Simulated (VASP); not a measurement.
# Run report: CuI, phonon calculation (part 1 of 2)

The run: phonon calculation of CuI (F-43m, 2 atoms in the cell). Method and program: Kohn-Sham DFT of a periodic cell, PBE, VASP PAW PBE potentials, recommended, no spin polarisation (VASP 6.6.1).

The structure derives from an entry of the Crystallography Open Database. It belongs to a series of runs on one base structure; here: zone-centre phonons and field response.

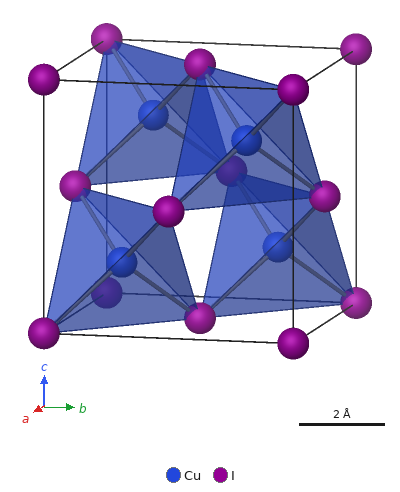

**Figure 1.** The structure (polyhedral view of the cell 4 times as large as that of the calculation, set on its symmetry axes, seen slightly off an axis; polyhedra are completed across the faces of the cell). An atom can appear more than once, as a periodic image.

## INCAR
```
SYSTEM = CuI
ALGO = Fast
EDIFF = 1E-8
ENCUT = 520
GGA = PE
IBRION = 8
ISIF = 2
ISMEAR = 0
LASPH = .True.
LCHARG = .False.
LEPSILON = .True.
LREAL = .False.
LWAVE = .False.
NELM = 100
NSW = 1
PREC = Accurate
SIGMA = 0.01
```

## KPOINTS
```
k-points
0
Gamma
  8 8 8
  0 0 0
```

## POSCAR
```
CuI
1.0
    0.0000000000      3.0394678696      3.0394678696
    3.0394678696      0.0000000000      3.0394678696
    3.0394678696      3.0394678696      0.0000000000
Cu I
1 1
Direct
    0.2500000000      0.2500000000      0.2500000000
    0.0000000000      0.0000000000      0.0000000000
```

Run as:
```bash
cat potpaw_PBE.64/Cu/POTCAR potpaw_PBE.64/I/POTCAR > POTCAR
mpirun -np 1 vasp_std > vasp.out
```

## OSZICAR
```
N       E                     dE             d eps       ncg     rms          rms(c)
DAV:   1     0.996583947307E+02    0.99658E+02   -0.75809E+03   754   0.144E+03
DAV:   2     0.150852831204E+01   -0.98150E+02   -0.91913E+02   769   0.268E+02
DAV:   3    -0.553865133381E+01   -0.70472E+01   -0.69334E+01  1022   0.793E+01
DAV:   4    -0.576382650038E+01   -0.22518E+00   -0.22500E+00   814   0.128E+01
DAV:   5    -0.577481352077E+01   -0.10987E-01   -0.10986E-01  1080   0.340E+00    0.524E+00
RMM:   6    -0.566090497626E+01    0.11391E+00   -0.28904E+00   755   0.310E+01    0.325E+00
RMM:   7    -0.555944812448E+01    0.10146E+00   -0.64592E-01   781   0.168E+01    0.167E+00
RMM:   8    -0.556203341916E+01   -0.25853E-02   -0.54980E-02   876   0.194E+00    0.119E-01
RMM:   9    -0.556240341369E+01   -0.36999E-03   -0.50801E-03   857   0.737E-01    0.629E-02
RMM:  10    -0.556254490261E+01   -0.14149E-03   -0.11868E-03   924   0.329E-01    0.325E-02
RMM:  11    -0.556257640602E+01   -0.31503E-04   -0.19230E-04   957   0.135E-01    0.553E-03
RMM:  12    -0.556257878835E+01   -0.23823E-05   -0.25355E-05   926   0.462E-02    0.325E-03
RMM:  13    -0.556257911240E+01   -0.32404E-06   -0.44588E-06   986   0.184E-02    0.344E-03
RMM:  14    -0.556257913870E+01   -0.26301E-07   -0.59320E-07   899   0.683E-03    0.299E-03
RMM:  15    -0.556257865654E+01    0.48216E-06   -0.22217E-07   791   0.529E-03    0.235E-03
RMM:  16    -0.556257868903E+01   -0.32488E-07   -0.11038E-07   723   0.548E-03    0.150E-03
RMM:  17    -0.556257874830E+01   -0.59278E-07   -0.26263E-08   544   0.252E-03    0.700E-04
RMM:  18    -0.556257883138E+01   -0.83071E-07   -0.10308E-08   497   0.156E-03    0.500E-04
RMM:  19    -0.556257882333E+01    0.80481E-08   -0.82201E-09   493   0.180E-03
   1 F= -.55625788E+01 E0= -.55625788E+01  d E =-.214107E-23
 Linear response reoptimize wavefunctions
DAV:   1    -0.556257880961E+01    0.13715E-07   -0.52119E-09   892   0.101E-03
DAV:   2    -0.556257880957E+01    0.44110E-10   -0.11679E-10   547   0.917E-05
 Linear response G [H, r] |phi>, progress :
  Direction:   1
       N       E                     dE             d eps       ncg     rms
RMM:   1    -0.633575062332E+02   -0.63358E+02    0.76493E+01  1094   0.212E+02
RMM:   2    -0.616283388667E+02    0.17292E+01   -0.10520E+01  1078   0.557E+01
RMM:   3    -0.639709586804E+02   -0.23426E+01   -0.84207E+00  1249   0.206E+01
RMM:   4    -0.641359350405E+02   -0.16498E+00   -0.68707E-01  1294   0.591E+00
RMM:   5    -0.641491173716E+02   -0.13182E-01   -0.37018E-02  1289   0.169E+00
RMM:   6    -0.641511072833E+02   -0.19899E-02   -0.39769E-03  1320   0.520E-01
RMM:   7    -0.641512720670E+02   -0.16478E-03   -0.63181E-04  1303   0.163E-01
RMM:   8    -0.641512962309E+02   -0.24164E-04   -0.26363E-04  1313   0.469E-02
RMM:   9    -0.641512881129E+02    0.81181E-05   -0.13370E-04  1308   0.141E-02
RMM:  10    -0.641512781614E+02    0.99515E-05   -0.28784E-05  1306   0.536E-03
RMM:  11    -0.641512763361E+02    0.18252E-05   -0.98869E-06  1328   0.245E-03
RMM:  12    -0.641512760888E+02    0.24733E-06   -0.73025E-06  1215   0.150E-03
RMM:  13    -0.641512760608E+02    0.27982E-07   -0.69972E-06  1121   0.120E-03
RMM:  14    -0.641512760930E+02   -0.32197E-07   -0.73094E-06  1035   0.110E-03
RMM:  15    -0.641512762199E+02   -0.12689E-06   -0.85760E-06  1016   0.108E-03
RMM:  16    -0.641512760898E+02    0.13016E-06   -0.72777E-06  1016   0.108E-03
RMM:  17    -0.641512761344E+02   -0.44588E-07   -0.77237E-06  1020   0.107E-03
 Linear response G [H, r] |phi>, progress :
  Direction:   2
       N       E                     dE             d eps       ncg     rms
RMM:   1    -0.619910553410E+02   -0.61991E+02    0.72347E+01  1088   0.212E+02
RMM:   2    -0.638979261419E+02   -0.19069E+01   -0.11138E+01  1087   0.529E+01
RMM:   3    -0.660529839132E+02   -0.21551E+01   -0.77564E+00  1240   0.193E+01
RMM:   4    -0.661957154282E+02   -0.14273E+00   -0.59166E-01  1292   0.549E+00
RMM:   5    -0.662099761318E+02   -0.14261E-01   -0.37488E-02  1279   0.160E+00
RMM:   6    -0.662118542119E+02   -0.18781E-02   -0.33855E-03  1309   0.487E-01
RMM:   7    -0.662120144550E+02   -0.16024E-03   -0.59096E-04  1299   0.154E-01
RMM:   8    -0.662120365828E+02   -0.22128E-04   -0.25788E-04  1299   0.447E-02
RMM:   9    -0.662120269514E+02    0.96314E-05   -0.11668E-04  1311   0.129E-02
RMM:  10    -0.662120174560E+02    0.94955E-05   -0.17414E-05  1305   0.485E-03
RMM:  11    -0.662120153800E+02    0.20760E-05    0.38471E-06  1320   0.222E-03
RMM:  12    -0.662120148340E+02    0.54602E-06    0.93781E-06  1231   0.142E-03
RMM:  13    -0.662120150728E+02   -0.23884E-06    0.70005E-06  1120   0.118E-03
RMM:  14    -0.662120148607E+02    0.21215E-06    0.91286E-06  1027   0.110E-03
RMM:  15    -0.662120150763E+02   -0.21560E-06    0.69660E-06  1014   0.108E-03
RMM:  16    -0.662120147468E+02    0.32949E-06    0.10266E-05  1014   0.108E-03
 Linear response G [H, r] |phi>, progress :
  Direction:   3
       N       E                     dE             d eps       ncg     rms
RMM:   1    -0.617816220760E+02   -0.61782E+02    0.95124E+01  1143   0.212E+02
RMM:   2    -0.521892329242E+02    0.95924E+01   -0.92264E+00  1052   0.692E+01
RMM:   3    -0.547072796017E+02   -0.25180E+01   -0.81774E+00  1191   0.242E+01
RMM:   4    -0.549951309670E+02   -0.28785E+00   -0.88625E-01  1276   0.667E+00
RMM:   5    -0.550140976218E+02   -0.18967E-01   -0.56990E-02  1268   0.188E+00
RMM:   6    -0.550149454146E+02   -0.84779E-03   -0.44807E-03  1260   0.534E-01
RMM:   7    -0.550150873347E+02   -0.14192E-03   -0.64526E-04  1284   0.185E-01
RMM:   8    -0.550151049212E+02   -0.17586E-04   -0.56437E-05  1274   0.537E-02
RMM:   9    -0.550151060701E+02   -0.11489E-05   -0.65670E-06  1288   0.178E-02
RMM:  10    -0.550151063351E+02   -0.26504E-06   -0.11371E-06  1305   0.635E-03
RMM:  11    -0.550151066464E+02   -0.31123E-06   -0.33283E-06  1306   0.266E-03
RMM:  12    -0.550151063126E+02    0.33371E-06    0.19454E-07  1217   0.145E-03
RMM:  13    -0.550151066521E+02   -0.33950E-06   -0.31851E-06  1096   0.106E-03
RMM:  14    -0.550151063245E+02    0.32769E-06    0.10280E-07  1022   0.930E-04
RMM:  15    -0.550151066623E+02   -0.33783E-06   -0.32764E-06   981   0.910E-04
RMM:  16    -0.550151063234E+02    0.33889E-06    0.12424E-07   984   0.901E-04
RMM:  17    -0.550151066729E+02   -0.34951E-06   -0.33735E-06  1009   0.911E-04
 Linear response to external field (no local field effect), progress :
  Direction:   1
       N       E                     dE             d eps       ncg     rms          rms(c)
RMM:   1    -0.461498485493E+00   -0.46150E+00    0.62882E-01  1086   0.216E+01
RMM:   2    -0.987733350083E+00   -0.52623E+00    0.89260E-02  1138   0.308E+00
RMM:   3    -0.101506101165E+01   -0.27328E-01    0.20748E-02  1159   0.121E+00
RMM:   4    -0.101971256059E+01   -0.46515E-02   -0.88823E-04  1264   0.476E-01
RMM:   5    -0.102033708896E+01   -0.62453E-03   -0.81450E-04  1242   0.154E-01
RMM:   6    -0.102036603124E+01   -0.28942E-04   -0.77018E-05  1285   0.513E-02
RMM:   7    -0.102036838884E+01   -0.23576E-05   -0.81766E-06  1285   0.176E-02
RMM:   8    -0.102036875610E+01   -0.36726E-06   -0.15598E-06  1275   0.637E-03
RMM:   9    -0.102036875090E+01    0.52029E-08   -0.12884E-07  1196   0.233E-03
RMM:  10    -0.102036876458E+01   -0.13687E-07   -0.43633E-08  1116   0.942E-04
RMM:  11    -0.102036876486E+01   -0.27584E-09   -0.17986E-08   917   0.389E-04
 Linear response to external field (no local field effect), progress :
  Direction:   2
       N       E                     dE             d eps       ncg     rms          rms(c)
RMM:   1    -0.491223749770E+00   -0.49122E+00    0.74375E-01  1078   0.214E+01
RMM:   2    -0.105062350260E+01   -0.55940E+00    0.95022E-02  1136   0.318E+00
RMM:   3    -0.108052856533E+01   -0.29905E-01    0.20045E-02  1161   0.123E+00
RMM:   4    -0.108538402848E+01   -0.48555E-02   -0.92744E-04  1259   0.471E-01
RMM:   5    -0.108604986217E+01   -0.66583E-03   -0.84887E-04  1255   0.156E-01
RMM:   6    -0.108608220683E+01   -0.32345E-04   -0.80421E-05  1274   0.506E-02
RMM:   7    -0.108608475308E+01   -0.25463E-05   -0.85491E-06  1289   0.175E-02
RMM:   8    -0.108608513449E+01   -0.38141E-06   -0.16453E-06  1261   0.606E-03
RMM:   9    -0.108608511759E+01    0.16900E-07   -0.10748E-07  1190   0.220E-03
RMM:  10    -0.108608513219E+01   -0.14596E-07   -0.61641E-08  1108   0.841E-04
RMM:  11    -0.108608513085E+01    0.13400E-08   -0.19051E-08   907   0.363E-04
 Linear response to external field (no local field effect), progress :
  Direction:   3
       N       E                     dE             d eps       ncg     rms          rms(c)
RMM:   1    -0.324692484588E+00   -0.32469E+00    0.10765E-01  1069   0.183E+01
RMM:   2    -0.610490349233E+00   -0.28580E+00    0.35973E-02  1120   0.250E+00
RMM:   3    -0.625957758294E+00   -0.15467E-01    0.87924E-04  1159   0.901E-01
RMM:   4    -0.627673272585E+00   -0.17155E-02   -0.16294E-03  1257   0.317E-01
RMM:   5    -0.627833698028E+00   -0.16043E-03   -0.17183E-04  1240   0.895E-02
RMM:   6    -0.627839400851E+00   -0.57028E-05   -0.13841E-05  1255   0.294E-02
RMM:   7    -0.627840173580E+00   -0.77273E-06   -0.19208E-06  1260   0.102E-02
RMM:   8    -0.627840278363E+00   -0.10478E-06   -0.22037E-07  1264   0.346E-03
RMM:   9    -0.627840278726E+00   -0.36250E-09    0.95304E-08  1157   0.122E-03
 Linear response to external field, progress :
  Direction:   1
       N       E                     dE             d eps       ncg     rms          rms(c)
RMM:   1    -0.424767422503E+00   -0.42477E+00    0.50382E-01  3516   0.204E+01
RMM:   2    -0.883060052046E+00   -0.45829E+00    0.72343E-02  3717   0.293E+00    0.137E+00
RMM:   3    -0.870889848639E+00    0.12170E-01   -0.52496E-03  3616   0.180E+00    0.805E-01
RMM:   4    -0.902169196424E+00   -0.31279E-01   -0.55579E-02  3877   0.170E+00    0.165E-01
RMM:   5    -0.914039757362E+00   -0.11871E-01   -0.50158E-03  3977   0.549E-01    0.704E-02
RMM:   6    -0.918946040179E+00   -0.49063E-02   -0.10544E-03  4092   0.216E-01    0.308E-02
RMM:   7    -0.918803156742E+00    0.14288E-03   -0.10627E-04  4016   0.770E-02    0.336E-02
RMM:   8    -0.919330209717E+00   -0.52705E-03   -0.79003E-05  3642   0.500E-02    0.912E-03
RMM:   9    -0.919486925814E+00   -0.15672E-03   -0.27959E-06  3769   0.272E-02    0.229E-03
RMM:  10    -0.919369670463E+00    0.11726E-03    0.64044E-06  4173   0.118E-02    0.157E-03
RMM:  11    -0.919376165124E+00   -0.64947E-05    0.21641E-07  4240   0.375E-03    0.489E-04
RMM:  12    -0.919380721529E+00   -0.45564E-05   -0.17710E-07  4212   0.152E-03    0.117E-04
RMM:  13    -0.919383472111E+00   -0.27506E-05   -0.40320E-07  4309   0.577E-04    0.155E-04
RMM:  14    -0.919384609846E+00   -0.11377E-05    0.25610E-07  3905   0.246E-04    0.751E-05
RMM:  15    -0.919382933725E+00    0.16761E-05   -0.34270E-08  3383   0.128E-04    0.123E-05
RMM:  16    -0.919382893683E+00    0.40042E-07    0.42379E-08  2302   0.884E-05    0.637E-06
 Linear response to external field, progress :
  Direction:   2
       N       E                     dE             d eps       ncg     rms          rms(c)
RMM:   1    -0.424767735198E+00   -0.42477E+00    0.50382E-01  3515   0.204E+01
RMM:   2    -0.883061832606E+00   -0.45829E+00    0.72336E-02  3717   0.293E+00    0.137E+00
RMM:   3    -0.870891045386E+00    0.12171E-01   -0.52874E-03  3611   0.180E+00    0.805E-01
RMM:   4    -0.902165582498E+00   -0.31275E-01   -0.55583E-02  3879   0.170E+00    0.165E-01
RMM:   5    -0.914045398120E+00   -0.11880E-01   -0.50189E-03  3976   0.548E-01    0.703E-02
RMM:   6    -0.918951172424E+00   -0.49058E-02   -0.10505E-03  4103   0.215E-01    0.307E-02
RMM:   7    -0.918792786782E+00    0.15839E-03   -0.85196E-05  4090   0.755E-02    0.332E-02
RMM:   8    -0.919450481844E+00   -0.65770E-03   -0.94443E-05  3664   0.513E-02    0.622E-03
RMM:   9    -0.919497567637E+00   -0.47086E-04    0.99492E-06  3798   0.259E-02    0.235E-03
RMM:  10    -0.919370062517E+00    0.12751E-03    0.15805E-06  4184   0.112E-02    0.148E-03
RMM:  11    -0.919374336797E+00   -0.42743E-05    0.81086E-07  4205   0.352E-03    0.476E-04
RMM:  12    -0.919380859916E+00   -0.65231E-05   -0.31531E-07  4167   0.149E-03    0.763E-05
RMM:  13    -0.919384362828E+00   -0.35029E-05   -0.34082E-07  4252   0.562E-04    0.119E-04
RMM:  14    -0.919384652169E+00   -0.28934E-06    0.10037E-07  3914   0.258E-04    0.398E-05
RMM:  15    -0.919383072726E+00    0.15794E-05   -0.15577E-08  3535   0.139E-04    0.157E-05
RMM:  16    -0.919383176004E+00   -0.10328E-06    0.78576E-08  2330   0.875E-05    0.820E-06
 Linear response to external field, progress :
  Direction:   3
       N       E                     dE             d eps       ncg     rms          rms(c)
RMM:   1    -0.426134168622E+00   -0.42613E+00    0.49015E-01  3513   0.204E+01
RMM:   2    -0.883016981770E+00   -0.45688E+00    0.72716E-02  3716   0.293E+00    0.137E+00
RMM:   3    -0.870889052420E+00    0.12128E-01   -0.53075E-03  3609   0.180E+00    0.805E-01
RMM:   4    -0.902164480018E+00   -0.31275E-01   -0.55586E-02  3880   0.170E+00    0.165E-01
RMM:   5    -0.914042764980E+00   -0.11878E-01   -0.50180E-03  3976   0.548E-01    0.703E-02
RMM:   6    -0.918951340485E+00   -0.49086E-02   -0.10508E-03  4100   0.215E-01    0.307E-02
RMM:   7    -0.918793037204E+00    0.15830E-03   -0.83855E-05  4087   0.756E-02    0.332E-02
RMM:   8    -0.919445413387E+00   -0.65238E-03   -0.93608E-05  3657   0.513E-02    0.633E-03
RMM:   9    -0.919497284454E+00   -0.51871E-04    0.97979E-06  3796   0.260E-02    0.235E-03
RMM:  10    -0.919370729757E+00    0.12655E-03    0.13005E-06  4182   0.112E-02    0.147E-03
RMM:  11    -0.919373674613E+00   -0.29449E-05    0.82199E-07  4210   0.353E-03    0.489E-04
RMM:  12    -0.919380965598E+00   -0.72910E-05   -0.25657E-07  4150   0.150E-03    0.779E-05
RMM:  13    -0.919384145456E+00   -0.31799E-05   -0.32630E-07  4255   0.566E-04    0.128E-04
RMM:  14    -0.919384599424E+00   -0.45397E-06    0.13446E-07  3917   0.256E-04    0.493E-05
RMM:  15    -0.919383052921E+00    0.15465E-05    0.31073E-08  3557   0.140E-04    0.151E-05
RMM:  16    -0.919383166384E+00   -0.11346E-06    0.85662E-08  2386   0.895E-05    0.745E-06
 Linear response DOF=           2
 Linear response progress:
  Degree of freedom:   1/  2
       N       E                     dE             d eps       ncg     rms          rms(c)
RMM:   1    -0.246403252444E+00   -0.24640E+00   -0.12133E-01  3653   0.535E+00
RMM:   2    -0.246485406148E+00   -0.82154E-04   -0.74337E-03  3464   0.107E+00    0.708E-02
RMM:   3    -0.246755731920E+00   -0.27033E-03   -0.82454E-04  3832   0.258E-01    0.399E-02
RMM:   4    -0.246964062852E+00   -0.20833E-03   -0.54731E-05  3941   0.692E-02    0.450E-03
RMM:   5    -0.246991002024E+00   -0.26939E-04   -0.42403E-06  4088   0.192E-02    0.306E-03
RMM:   6    -0.246989928855E+00    0.10732E-05   -0.62268E-07  3992   0.733E-03    0.833E-04
RMM:   7    -0.246992810595E+00   -0.28817E-05   -0.10247E-07  4187   0.294E-03    0.783E-04
RMM:   8    -0.246991543657E+00    0.12669E-05   -0.86643E-09  4020   0.111E-03    0.254E-04
RMM:   9    -0.246991186197E+00    0.35746E-06   -0.86841E-09  3904   0.544E-04    0.662E-05
RMM:  10    -0.246991598151E+00   -0.41195E-06   -0.11672E-09  4210   0.248E-04    0.639E-05
RMM:  11    -0.246991637089E+00   -0.38938E-07   -0.51742E-10  4215   0.962E-05    0.772E-06
RMM:  12    -0.246991645830E+00   -0.87406E-08   -0.79812E-10  4334   0.501E-05    0.540E-06
 Linear response progress:
  Degree of freedom:   2/  2
       N       E                     dE             d eps       ncg     rms          rms(c)
RMM:   1    -0.774450074943E-01   -0.77445E-01    0.86018E-02  5516   0.239E+00
RMM:   2    -0.779036670798E-01   -0.45866E-03   -0.60637E-03  3561   0.101E+00    0.101E-01
RMM:   3    -0.784881527168E-01   -0.58449E-03   -0.23253E-03  4132   0.348E-01    0.473E-02
RMM:   4    -0.785774510758E-01   -0.89298E-04   -0.19462E-04  4064   0.103E-01    0.436E-02
RMM:   5    -0.787149414840E-01   -0.13749E-03   -0.31693E-05  4067   0.450E-02    0.240E-03
RMM:   6    -0.787016289885E-01    0.13312E-04   -0.37587E-06  4071   0.138E-02    0.193E-03
RMM:   7    -0.786893516398E-01    0.12277E-04   -0.57826E-07  4160   0.570E-03    0.105E-03
RMM:   8    -0.786869668452E-01    0.23848E-05   -0.33321E-08  3869   0.254E-03    0.740E-04
RMM:   9    -0.786871569337E-01   -0.19009E-06   -0.13522E-09  4225   0.109E-03    0.623E-04
RMM:  10    -0.786877597772E-01   -0.60284E-06    0.31124E-09  4283   0.379E-04    0.305E-04
RMM:  11    -0.786877006708E-01    0.59106E-07   -0.28087E-09  4229   0.174E-04    0.788E-05
RMM:  12    -0.786876530534E-01    0.47617E-07   -0.34944E-09  4152   0.860E-05    0.494E-05
RMM:  13    -0.786875994814E-01    0.53572E-07   -0.49480E-09  4261   0.552E-05    0.243E-06
RMM:  14    -0.786875759675E-01    0.23514E-07   -0.35204E-09  4549   0.417E-05    0.193E-06
RMM:  15    -0.786875866365E-01   -0.10669E-07   -0.32280E-09  4443   0.361E-05    0.439E-07
RMM:  16    -0.786875835588E-01    0.30777E-08   -0.37871E-09  4339   0.345E-05    0.184E-06
 Linear response finished
```

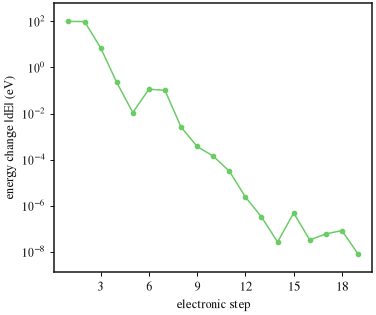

**Figure 2.** Convergence of the self-consistent field: energy change |dE| against the electronic step. It takes 19 electronic steps. The density is held fixed in the first few steps, and dE rises again when its update begins.

## Parts of OUTCAR
```
SYSTEM = CuI
   EDIFF = 1E-8
   ENCUT = 520
   GGA = PE
   IBRION = 8
   ISIF = 2
   ISMEAR = 0
   LASPH = .True.
   LEPSILON = .True.
   LREAL = .False.
   NELM = 100
   NSW = 1
   PREC = Accurate

 ion  position               nearest neighbor table
   1  0.250  0.250  0.250-   2 2.63   2 2.63   2 2.63   2 2.63
   2  0.000  0.000  0.000-   1 2.63   1 2.63   1 2.63   1 2.63

  LATTYP: Found a face centered cubic cell.
 ALAT       =     6.0789357392

  Lattice vectors:

 A1 = (   0.0000000000,   3.0394678696,   3.0394678696)
 A2 = (   3.0394678696,   0.0000000000,   3.0394678696)
 A3 = (   3.0394678696,   3.0394678696,   0.0000000000)

Analysis of symmetry for initial positions (statically):
=====================================================================
 Subroutine PRICEL returns:
 Original cell was already a primitive cell.

 Routine SETGRP: Setting up the symmetry group for a
 face centered cubic supercell.

 Subroutine GETGRP returns: Found 24 space group operations
 (whereof 24 operations were pure point group operations)
 out of a pool of 48 trial point group operations.

The static configuration has the point symmetry T_d .

Analysis of symmetry for dynamics (positions and initial velocities):
=====================================================================
 Subroutine PRICEL returns:
 Original cell was already a primitive cell.

 Routine SETGRP: Setting up the symmetry group for a
 face centered cubic supercell.

 Subroutine GETGRP returns: Found 24 space group operations
 (whereof 24 operations were pure point group operations)
 out of a pool of 48 trial point group operations.

The dynamic configuration has the point symmetry T_d .

 Subroutine INISYM returns: Found 24 space group operations
 (whereof 24 operations are pure point group operations),
 and found     1 'primitive' translations

----------------------------------------------------------------------------------------

                                     Primitive cell

  volume of cell :      56.1594

  direct lattice vectors                    reciprocal lattice vectors
     0.000000000  3.039467870  3.039467870    -0.164502479  0.164502479  0.164502479
     3.039467870  0.000000000  3.039467870     0.164502479 -0.164502479  0.164502479
     3.039467870  3.039467870  0.000000000     0.164502479  0.164502479 -0.164502479

  length of vectors
     4.298456684  4.298456684  4.298456684     0.284926652  0.284926652  0.284926652

  position of ions in fractional coordinates (direct lattice)
     0.250000000  0.250000000  0.250000000
     0.000000000  0.000000000  0.000000000
```

Time and hardware: the PBE phonon run behind this took 7.3 min of wall time on one MPI rank of AMD EPYC 9R14 (Zen 4). The host was shared, so the time is rough.
